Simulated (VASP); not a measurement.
# Bands of CdS along high-symmetry lines by LDA, PBE and r²SCAN

Hawleyite (CdS) (space group F4̄3m, No. 216); a = 5.833 Å. The same cell and path were run with LDA, PBE and r²SCAN in VASP. Each set has its zero at its own valence-band top.

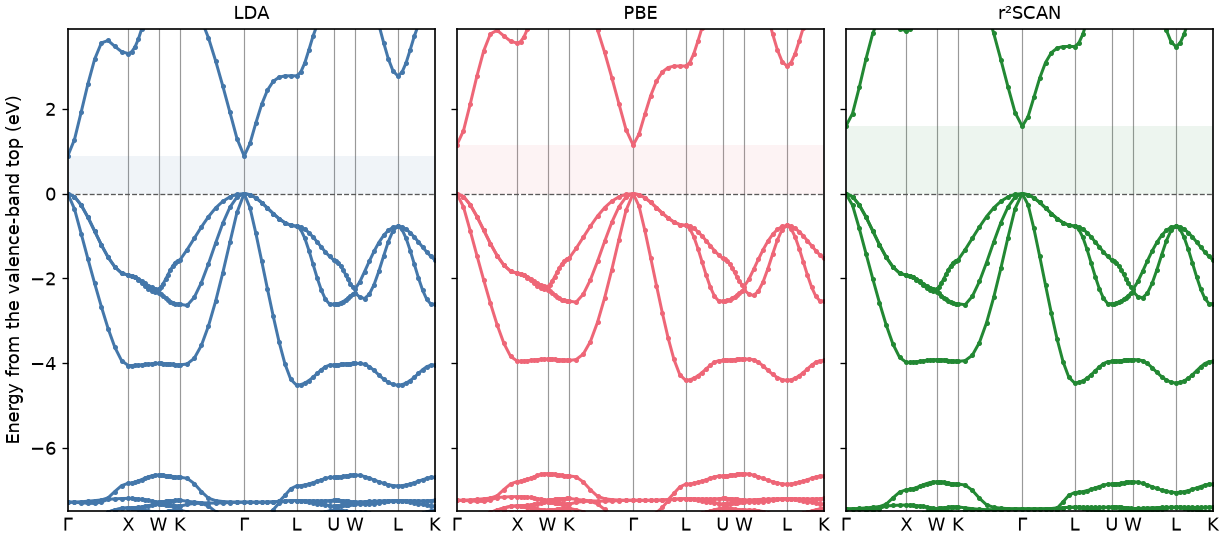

| functional | gap on the path (eV) | smallest vertical gap (eV) | valence top | conduction bottom |
| --- | --- | --- | --- | --- |
| LDA | 0.89 | 0.89 | Γ | Γ |
| PBE | 1.14 | 1.14 | Γ | Γ |
| r²SCAN | 1.59 | 1.59 | Γ | Γ |

r²SCAN gives the widest gap on this path, 1.59 eV, and LDA the narrowest, 0.89 eV: 0.70 eV apart. Both band edges stay at the same points. Spin–orbit coupling isn't included.

Unless a measurement is named, the values are calculated.

Run times and hardware (VASP, SCF and bands, CdS, 2 atoms, k-mesh 6×6×6, cutoff 350 eV), all on 4 MPI ranks of Intel Xeon 6975P-C (Granite Rapids), shared host:

| level | wall time |
| --- | --- |
| LDA | 9.8 s |
| PBE | 10 s |
| r2SCAN | 37 s |
